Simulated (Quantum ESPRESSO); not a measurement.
# CaC₂: infrared and Raman lines

CaC₂ (space group R3̄m, No. 166), a = 3.769 Å and c = 11.567 Å. The modes were computed with LDA in Quantum ESPRESSO, at the computed lattice constants. Each line is drawn with a width of 8 cm⁻¹, chosen for the plot; the lines are those of transverse modes, and the longitudinal ones of polar modes lie higher.

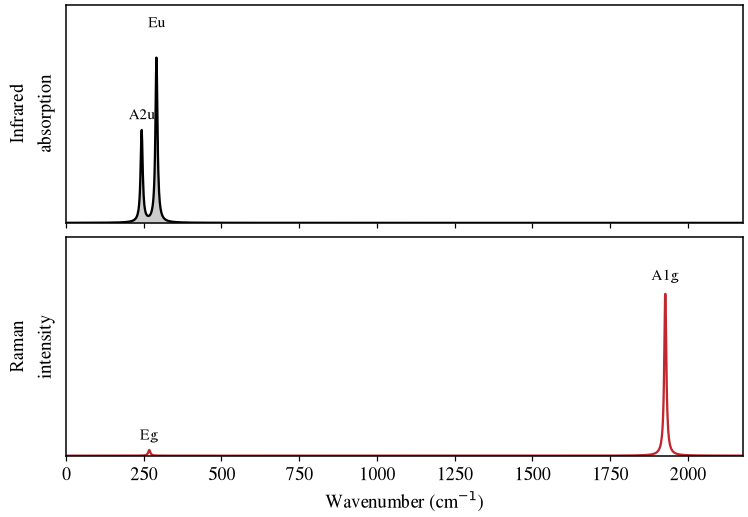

**At which wavenumber is the strongest infrared line?** 290.8 cm⁻¹.

**How many lines does the infrared spectrum show, counting those above 3 % of the strongest?** Two, although there are 6 optical modes at the zone centre.

**Is there a mode that shows in both spectra, and what does that say about the crystal?** No. That fits a crystal with a centre of inversion.

The structure is taken as given: this run doesn't tell whether it is the form that the compound takes at room conditions.

Measured cost of this study's runs, whether or not they are used above (LDA, CaC2, 3 atoms, k-mesh 6×6×6, cutoff 82 Ry), on shared hosts:

| program | run | hardware | wall time |
| --- | --- | --- | --- |
| Quantum ESPRESSO's pw.x | SCF | 4 MPI ranks of Intel Xeon Platinum 8488C (Sapphire Rapids) | 9.8 s |
| Quantum ESPRESSO's ph.x | phonons by linear response | 4 MPI ranks of Intel Xeon Platinum 8488C (Sapphire Rapids) | 8.5 min |
| Quantum ESPRESSO's dynmat.x | zone-centre modes, IR and Raman | 1 thread of Intel Xeon Platinum 8488C (Sapphire Rapids) | 0.66 s |

Each time is that of one step. Some steps read the files of earlier runs, which need not all be listed here.

[This study's Quantum ESPRESSO runs used a patched development version (8.0dev).]
